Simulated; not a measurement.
## Single-point calculation of YRh

YRh (Pm-3m, 2 atoms in the cell), computed with DFT, PBE, all-electron datasets made for the crystal, no spin polarisation.

The structure derives from an entry of the Crystallography Open Database. Figures and captions count atoms from 1; the log counts them from 0 in places.

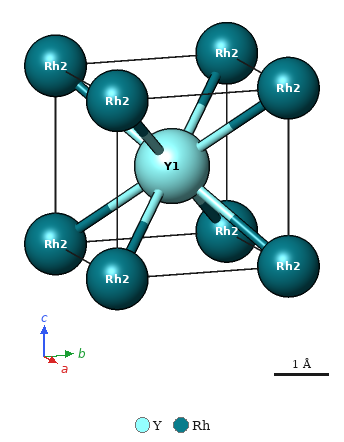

The structure as given in the input (ball-and-stick view of the cell of the calculation, seen slightly off an axis; atoms are numbered from 1 in the order of the input). Near neighbours in the crystal (not all of them lie inside the picture): Y has 8 Rh at 2.95 Å; Rh has 8 Y at 2.95 Å.

### Input
```yaml
crystal:
  lattice:
    - [3.407, 0.0, 0.0]
    - [0.0, 3.407, 0.0]
    - [0.0, 0.0, 3.407]
  atoms:
    - { symbol: "Y", position: [0.5, 0.5, 0.5] }
    - { symbol: Rh, position: [0.0, 0.0, 0.0] }
kpoints:
  mp_grid: { grid: [11, 11, 11] }
  band_path:
    path:
      - [0.0, 0.0, 0.0]
      - [0.0, 0.5, 0.0]
      - [0.5, 0.5, 0.0]
      - [0.0, 0.0, 0.0]
      - [0.5, 0.5, 0.5]
      - [0.0, 0.5, 0.0]
      - [0.5, 0.5, 0.5]
      - [0.5, 0.5, 0.0]
    npoints: 8
scf:
  occupations: { method: tetrahedron }
hamiltonian:
  xc: pbe
  pseudopotentials: { kind: all_electron, datasets: crystal }
output:
  forces: true
  stress: true
  eigenvalues: true
  efg: { contact_densities: true }
```

Run on 1 thread of Arm Neoverse V2, 24 GiB of memory available, shared host.

Launch command:
```bash
dft run input.yaml --threads 1 --pin off --max-ram 2048MiB --backend cpu --events-out ev --progress --plain --runs-dir out
```

### What the program printed
```
Warning: output.forces, output.stress, relax.cell or npt_langevin: where a Kohn–Sham band that disperses or a degenerate level is filled in part under the method tetrahedron, the forces or the stress that this run publishes need not agree with its energy (scf.occupations.method in the input reference, under Limitations); prefer a smearing scheme for the forces or the stress
hamiltonian.pseudopotentials.datasets: crystal makes datasets for this crystal and solves the spheres of its atoms anew in each pass: cutoff 240.0 eV, the density's 960.0 eV; recipe b6d2baf5577c.33, for an error of 0.50 meV an atom under PBE, 1.0 meV for the cell; an energy difference from a run of another recipe may be off by several times the error for the cell, under r2SCAN by more, where some 0.1 meV an atom stays at smaller errors; Y in spheres of 1.376 Å, 11 of its electrons in bands; Rh in spheres of 1.376 Å, 17 of its electrons in bands
Y, Rh: output.efg is read without spin–orbit coupling, which moves field gradients at and beside such atoms by some per cent and up to a factor of two; PAW files take it under magnetization.noncollinear and magnetization.spin_orbit
Engine: dft, aarch64-unknown-linux-gnu
Pseudopotentials: kind: all_electron
Pseudopotential: Y, paw, valence charge 11, recommended cutoff 240 eV (normal), crystal/all_electron/pbe/scalar/gaussian/Y, Koelling and Harmon's equation, gaussian nucleus
Pseudopotential: Rh, paw, valence charge 17, recommended cutoff 240 eV (normal), crystal/all_electron/pbe/scalar/gaussian/Rh, Koelling and Harmon's equation, gaussian nucleus
Functional definition: PBE
  parameter kappa = 0.804
  parameter beta = 0.06672455060314922
  exchange = pbe_x(kappa = kappa, mu = beta*pi^2/3)
  correlation = pbe_c(beta = beta)
davidson cushion auto → on  (no smearing: the cushion is to keep the highest requested band from converging to the state above it; pin scf.eigensolver.cushion to override)
Crystal: 2 atoms, lattice volume = 39.547 Å³
Basis set: ecut = 240 eV, 341 PW (Γ), exchange–correlation on 36×36×36 points (8 copies of the dense FFT grid, shifted against one another)
Bands: 18, of which v1, the nominal top of the filled ones, is band 14 counted from 1 (13 counted from 0)
Symmetry: 48 space group operations
Space group: Pm-3m (ITA 221), of the structure as read, at distance tolerance 3.4e-5 Å
k-points: 56 of 1331
Non-local potential: Y, projectors of the file, l = 0: 2, l = 1: 2, l = 2: 2
Non-local potential: Rh, projectors of the file, l = 0: 3, l = 1: 2, l = 2: 2
PAW form: soft (Blöchl's): semilocal exchange-correlation on the pseudo side does not see the compensation charge
PAW one-centre angular grid: Y, 590 points (default); XC on its mesh's 1893 points in the sphere
PAW one-centre angular grid: Rh, 590 points (default); XC on its mesh's 1879 points in the sphere
Initial density: superposition of atomic densities (neutral atoms: chi_scale 0, normalization atom)
Initial wavefunctions: pseudopotential atomic-orbital guess
Functional: x = pbe(κ = 0.804, μ = 0.2195149727645171), c = pbe(β = 0.06672455060314922)
iter 1 solved again at ethr=1.05e-2 eV; its pass at ethr=1.00e-1 eV (dr2=2.93e0 eV) is discarded
SCF iter   1: F=—  HF=-222308.725559 eV  |F-HF|=—  |Δ(HF+E_count)|=         —  Δρ=8.35e-2  dr2=3.01e0  ethr=1.05e-2  ⟨swp⟩=2.0  Hψ=5306  notcnv=0
preconditioner: auto → none  [metal: no gap  n_scr=6 (ndim 8)  ℏωp=25.1 eV  f_vac=0.000  sad-step TF]
SCF iter   2: F=—  HF=-222308.333422 eV  |F-HF|=—  |Δ(HF+E_count)|=   3.92e-1  Δρ=2.21e-2  dr2=3.69e-1  ethr=1.05e-2  ⟨swp⟩=2.1  Hψ=2250  notcnv=0
SCF iter   3: F=—  HF=-222308.275447 eV  |F-HF|=—  |Δ(HF+E_count)|=   5.80e-2  Δρ=1.98e-2  dr2=1.76e-1  ethr=1.32e-3  ⟨swp⟩=3.0  Hψ=2536  notcnv=0
SCF iter   4: F=—  HF=-222308.274566 eV  |F-HF|=—  |Δ(HF+E_count)|=   8.81e-4  Δρ=9.81e-3  dr2=6.30e-2  ethr=6.30e-4  ⟨swp⟩=2.2  Hψ=2576  notcnv=0
SCF iter   5: F=—  HF=-222308.282614 eV  |F-HF|=—  |Δ(HF+E_count)|=   8.05e-3  Δρ=9.50e-3  dr2=5.65e-2  ethr=2.25e-4  ⟨swp⟩=2.0  Hψ=2240  notcnv=0
iter 6 solved again at ethr=4.57e-6 eV; its pass at ethr=2.02e-4 eV (dr2=1.28e-3 eV) is discarded
SCF iter   6: F=—  HF=-222308.282368 eV  |F-HF|=—  |Δ(HF+E_count)|=   2.46e-4  Δρ=1.39e-3  dr2=1.28e-3  ethr=4.57e-6  ⟨swp⟩=2.4  Hψ=4841  notcnv=0
SCF iter   7: F=—  HF=-222308.282569 eV  |F-HF|=—  |Δ(HF+E_count)|=   2.01e-4  Δρ=6.35e-4  dr2=2.63e-4  ethr=4.57e-6  ⟨swp⟩=3.0  Hψ=2380  notcnv=0
SCF iter   8: F=—  HF=-222308.282599 eV  |F-HF|=—  |Δ(HF+E_count)|=   3.00e-5  Δρ=4.99e-5  dr2=8.96e-7  ethr=9.39e-7  ⟨swp⟩=3.0  Hψ=2363  notcnv=0
SCF iter   9: F=-222308.282602 eV  HF=-222308.282602 eV  |F-HF|=1.61e-8  |Δ(HF+E_count)|=   2.75e-6  Δρ=1.14e-5  dr2=5.03e-8  ethr=3.20e-9  ⟨swp⟩=3.2  Hψ=2958  notcnv=0
SCF 1 converged in 9 iterations: F = -222308.282609 eV  dr2 = 5.03e-8
  Residual-converged pass: ⟨swp⟩=3.2  Hψ=2624  notcnv=0  max |occ|·‖R‖ = 5.2e-6 eV (tolerance 5.3e-6 eV)  dr2=5.11e-8  dr2_onsite=1.27e-8  max |Δocc| = 6.2e-11
  greatest PAW one-centre occupation: 0.999 electrons in one spin orbital (limit 2), on the Rh atom at site 1 (counted from 0), in its partial waves of l = 1
```

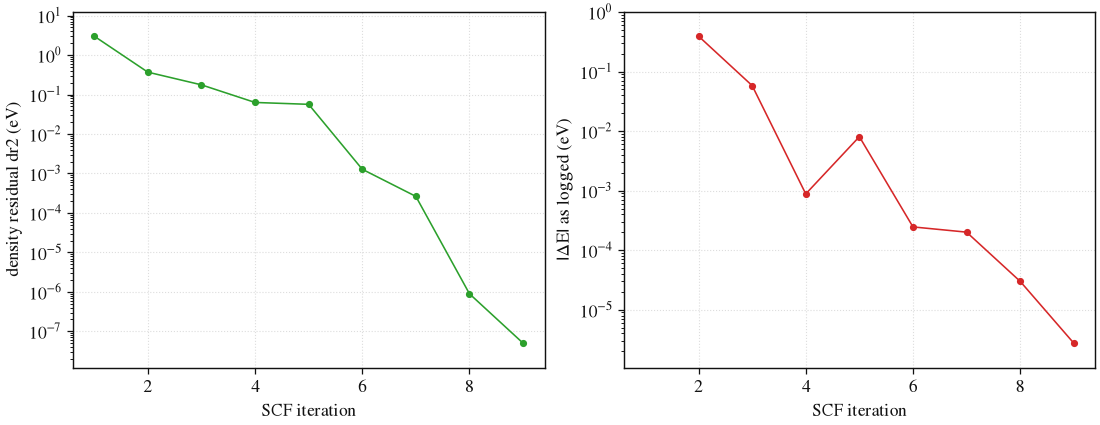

Convergence of the self-consistent field: density residual dr2 and size of the energy change against the SCF iteration. The residual falls at every step.

```
NSCF: frozen V_eff on 57 k-points
SCF converged after 9 iterations
Stability not checked: this state was not tested for a lower state beside it, because cold or Methfessel-Paxton smearing, or corrected tetrahedra, fill the levels in a way that the test cannot read (fill_not_monotonic; see scf.lower_state_search)
Free energy (F): -222308.282609 eV
Harris-Foulkes:  -222308.282609 eV  (|F-HF|=1.61e-8)
Internal energy: -222308.282591 eV  (E = F + TS)
E sigma→0 (E₀):  -222308.282609 eV
Entropy (-TS):   -0.000018 eV (-0.009 meV/atom)
Past the cutoff: the bands carry plane waves up to 1.75 times it, of which those up to 1.5 times it add -0.000460 eV an atom, each by itself; the spheres take 0.000473 eV an atom off the energy for waves past 1.75 times it
By the cutoff:   a pressure is off by up to 0.009 GPa (1.2 times the spheres' own share and the shells' term, over an atom's volume, and 0.004 GPa: a bound that held against runs at twice the plane waves)
Past the cutoffs: a stress includes 0.0028 GPa for waves and charges beyond them, in addition to the slope of what the spheres take
In the spheres:  the bands' charges fall short by 3.8e-6 e at most (sound up to 1e-3)
Fermi energy:    17.612664 eV
--- Per-component energies (eV) ---
  E_band       = -183.751669
  E_kinetic    = 353.546504
  E_local      = -1824.239923  (includes V_loc(G=0)·N_el)
  E_nonlocal   = 211.422000
  E_hartree    = 946.716223
  E_xc         = -147.599388
  E_vxc        = -192.184490  (∫ρ·V_xc dr)
  E_paw        = -223889.774207  (= ΣΔE_a)
  E_vpaw       = -5759.518402  (= ΣTr[D̂ρ^β])
  E_ewald      = -3092.132659
  E_smearing   = -0.000018  (= −TS)
  E_closure    = 5133.778859  (closes the sum)
  Σ components = -222308.282609   (vs F -222308.282609, Δ=0.00e0)
  The terms above E_closure are by the made datasets' own strengths, without shells solved beside the bands.
--- Forces (eV/Å), atoms counted from 1 ---
  atom   1  Y      0.00000000    -0.00000000     0.00000000
  atom   2  Rh    -0.00000000    -0.00000000    -0.00000000
  max |Σ_I F_I| component: 7.56e-30 eV/Å
--- Stress (GPa, compression-positive) ---
        2.705352      -0.000000       0.000000
       -0.000000       2.705352       0.000000
        0.000000       0.000000       2.705352
  P = ⅓ Tr σ = 2.7054 GPa (27.054 kbar)
--- PAW observables at the nuclei: V_zz in 10²¹ V/m², potentials from the cell's mean, atoms counted from 1 ---
  atom   1  Y  V_zz =    -0.000000   η = 0.0000   by run symmetry: forbidden
            electrostatic potential = -5721.874071 V   contact ρ = 443978.760911 e/Å³
  atom   2  Rh V_zz =    +0.000000   η = 0.0000   by run symmetry: forbidden
            electrostatic potential = -7023.444559 V   contact ρ = 789922.567240 e/Å³
--- Band table (eV; the first three rows and the last of 56) ---
  k-point 0: bands = ["-60.3648", "-28.2717", "-28.2717", "-28.2717", "-24.5189", "-4.3382", "-4.3382", "-4.3382", "11.7676", "13.7429", "13.7429", "15.9682", "15.9682", "15.9682", "19.8560", "19.8560", "23.5386"]
  k-point 1: bands = ["-60.3647", "-28.2747", "-28.2714", "-28.2714", "-24.5144", "-4.3845", "-4.3358", "-4.3358", "11.9259", "13.8028", "13.8481", "15.9525", "15.9525", "15.9927", "19.7266", "19.8994", "22.8779"]
  k-point 2: bands = ["-60.3644", "-28.2828", "-28.2708", "-28.2708", "-24.5026", "-4.5066", "-4.3293", "-4.3293", "12.3792", "13.9747", "14.1337", "15.9139", "15.9139", "16.0601", "19.3717", "19.9398", "21.8587"]
  k-point 55: bands = ["-60.3608", "-28.2955", "-28.2955", "-28.2955", "-24.3940", "-4.7443", "-4.7443", "-4.7432", "15.0973", "15.1993", "15.1993", "16.4063", "16.4063", "16.5891", "17.3135", "17.3135", "22.9405"]
```

### Results in brief

- outcome: converged
- space group (tolerance 0.01 Å): Pm-3m (221)
- electrons in bands (core shells apart): 28
- free energy: −222308.2826 eV
- Fermi energy: 17.613 eV
- pressure: 2.71 GPa
- largest force (length of the vector): under 0.001 eV/Å
- wall time: 9.7 s
- peak memory: 0.44 GiB

Settings chosen away from the usual ones: scf.occupations.width = null, scf.occupations.method = "tetrahedron". The program warns: the field gradients leave out spin–orbit coupling; forces and stress from tetrahedron occupations may miss the slope of the energy.
